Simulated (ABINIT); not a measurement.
# Band structure of BaMg₂Sb₂

BaMg₂Sb₂ (space group P3̄m1, No. 164), with a = 4.770 Å and c = 8.100 Å. The bands below were computed with LDA in ABINIT (a plane-wave cutoff of 1088 eV). Dots are the computed points. Zero is the top of the valence band.

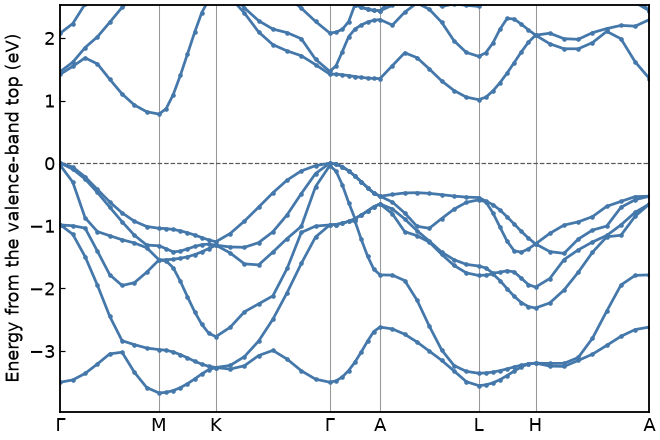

## Exercises

1. Where on the path is the highest filled state?
2. Where does the lowest empty state lie?
3. Is the gap on this path direct, and how large is it?

## Answers

1. At Γ.
2. At M.
3. Indirect, 0.78 eV; the smallest vertical gap is 1.42 eV.

Spin–orbit coupling is left out; with Sb in the crystal it would split and shift some of these bands, gaps included.

Wall times in the study that this comes from, which may hold more runs than are used here (ABINIT, LDA, BaMg2Sb2, 5 atoms, cutoff 40 Ha), all on 4 MPI ranks of Intel Xeon Platinum 8259CL at 2.50GHz (Skylake/Cascade Lake), shared host:

| run | k-mesh | wall time |
| --- | --- | --- |
| SCF | 6×6×4 | 5.4 min |
| bands | – | 7.9 min |

Each time is that of one step. Some steps read the files of earlier runs, which need not all be listed here.
